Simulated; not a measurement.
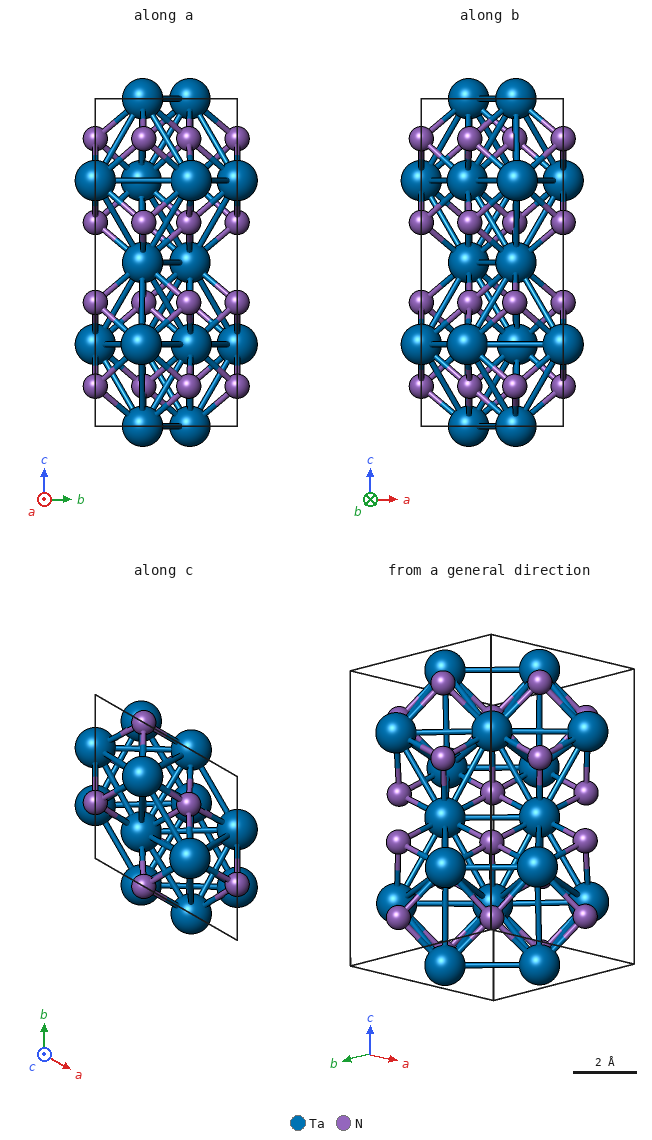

The figure gives a ball-and-stick picture of the atoms, viewed along the a axis, along the b axis, along the c axis and from a general direction. Atoms at the boundary of the conventional unit cell (the box) are drawn once for each face, edge or corner they touch.

### Count the atoms and give the formula.

Ta5N6. The cell holds 10 Ta, 12 N, counting shared atoms by their share.

### Lattice type?

Primitive hexagonal.

Starting structure: a structure as deposited in the Crystallography Open Database. The cell was then strained or its atoms displaced on purpose. The atoms were relaxed in a fixed cell with DFT, PBE, plane-wave PAW, scalar-relativistic, frozen cores.

At this level of theory the cell isn't at rest (stretched, at -4 GPa), so its distances can differ from those at equilibrium, the more so the softer the solid.

Cost: the run behind this (22 atoms in its input) needed 14 s of wall time on 4 threads of AMD EPYC 9R45 (Zen 5), with a peak memory of 1.4 GiB. The host was shared with other jobs. The program was a development build.
